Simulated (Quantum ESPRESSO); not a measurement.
# Phonons of AlN with LDA and PBE

AlN in the cubic space group F4̄3m. Each set was computed in Quantum ESPRESSO at the lattice constants that its functional gives at zero pressure. Both runs share their settings: phonons by linear response on a 4 × 4 × 4 mesh of wavevectors (a plane-wave cutoff of 1252 eV and 12 × 12 × 12 k-points).

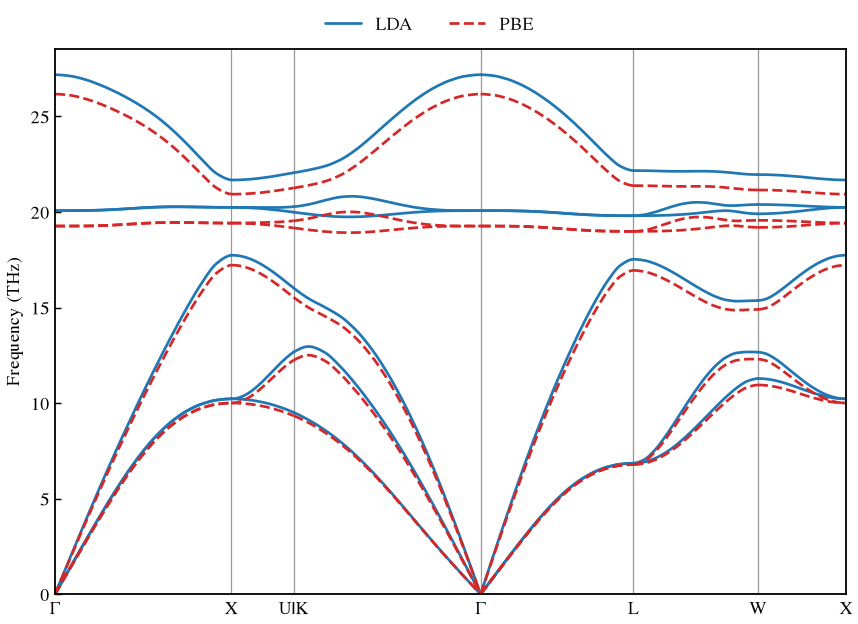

| functional | lattice constants | highest frequency on the path |
| --- | --- | --- |
| LDA | a = 4.333 Å | 27.18 THz |
| PBE | a = 4.400 Å | 26.17 THz |

The larger the cell, the lower the top of the spectrum: from LDA to PBE the volume grows by 4.7 % and the highest frequency falls by 3.7 %. At X the lowest branch lies at 10.22 THz (LDA) and 10.00 THz (PBE).

AlN normally takes another structure (P6₃mc).

Measured cost of this study's runs, whether or not they are used above (AlN, 2 atoms, k-mesh 12×12×12, cutoff 92 Ry), on shared hosts:

| program | run | level | q-mesh | hardware | wall time |
| --- | --- | --- | --- | --- | --- |
| Quantum ESPRESSO's pw.x | SCF | LDA | – | 4 MPI ranks of Arm Neoverse V1 | 7.8 s |
| Quantum ESPRESSO's ph.x | phonons by linear response | LDA | 4×4×4 | 4 MPI ranks of Arm Neoverse V1 | 47 min |
| Quantum ESPRESSO's matdyn.x | phonon dispersion | LDA | 4×4×4 | 1 thread of Arm Neoverse V1 | 0.49 s |
| Quantum ESPRESSO's pw.x | SCF | PBE | – | 4 MPI ranks of Arm Neoverse V1 | 7.6 s |
| Quantum ESPRESSO's ph.x | phonons by linear response | PBE | 4×4×4 | 4 MPI ranks of Arm Neoverse V1 | 48 min |
| Quantum ESPRESSO's matdyn.x | phonon dispersion | PBE | 4×4×4 | 1 thread of Arm Neoverse V1 | 0.49 s |

Each time is that of one step. Some steps read the files of earlier runs, which need not all be listed here.

[This study's Quantum ESPRESSO runs used version 7.5.]
